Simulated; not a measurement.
# ScAl₃: reflectivity from infrared to ultraviolet

ScAl₃, cubic, space group Pm3̄m (No. 221); a = 4.088 Å. The program computed the response with PBE, for independent particles, on a mesh of 10 × 10 × 10 k-points. The carriers enter as a Drude term with a damping of 0.05 eV, which is set by hand.

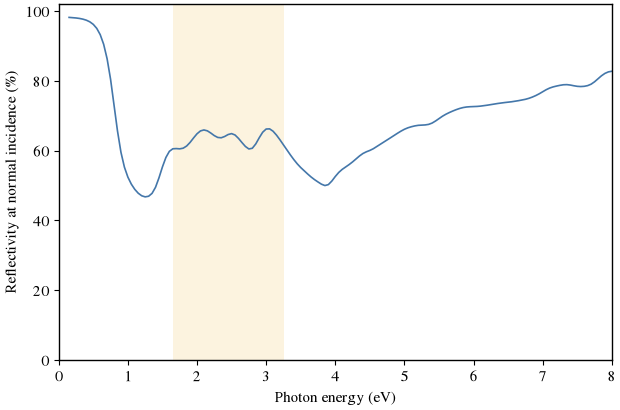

At 0.5 eV the metal reflects 96 % of the light. Within the visible range (shaded) the value runs between 61 and 66 %. The carriers alone would have a plasma energy of 5.7 eV; transitions between bands shape the curve as well.

Local fields are left out.

Cost of the run (SCF and optical response, PBE, ScAl3, 4 atoms, k-mesh 8×8×8, cutoff 420 eV, dense mesh 10×10×10): 22 s of wall time on 4 threads of Intel Xeon at 2.70GHz, shared host.
